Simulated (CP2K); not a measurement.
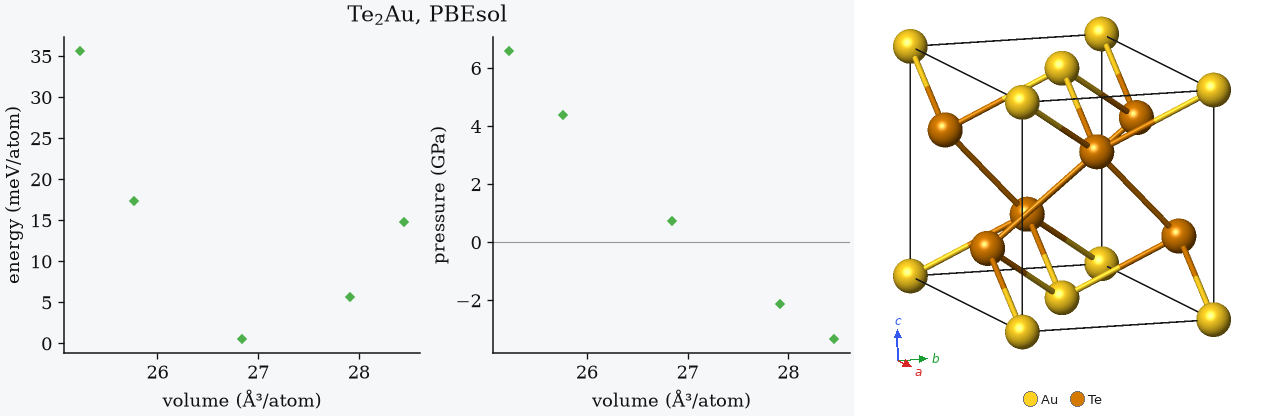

The figure shows the energy and pressure against volume for Te₂Au, space group C2/m (No. 12). The conventional cell is drawn beside the plot.

Cell as given: a = 4.221 Å, b = 4.221 Å, c = 5.070 Å, α = 90.03°, β = 90.03°, γ = 63.07°; 3 atoms.

Method: DFT in Gaussian orbitals with a plane-wave density, no spin polarisation; energies at scaled volumes of the given cell, shape and fractions fixed, counted from the fit's minimum, third-order Birch-Murnaghan fit (CP2K 2026.2). Level: PBEsol.

```csv
setting,value
k mesh,7×7×5
occupations,Fermi–Dirac
smearing width,0.05 eV
potentials,GTH PBE with UZH TZVP basis
density cutoff,6803 eV
program settings,"ngrids 5, basis sets Au TZVP-MOLOPT-PBE-GTH-q11, basis sets Te TZVP-MOLOPT-PBE-GTH-q6, cutoff ry 500 Ry, rel cutoff ry 60 Ry"
```

The points at volume 26.30 Å³/atom and 27.38 Å³/atom are left out of the plot. What values does the calculation give there?

```
volume (Å³/atom)  energy (meV/atom)  pressure (GPa)
           26.30               5.89            2.46
           27.38               0.69           -0.78
```

Caveats: spin-orbit coupling left out, heavy elements; shape and atomic fractions are frozen while scaling, which makes layered, chain and framework solids too stiff.

Run time: the PBEsol equation of state behind this (3 atoms in its input) took 3.5 min on one thread of Arm Neoverse V2. The host was shared with other jobs.
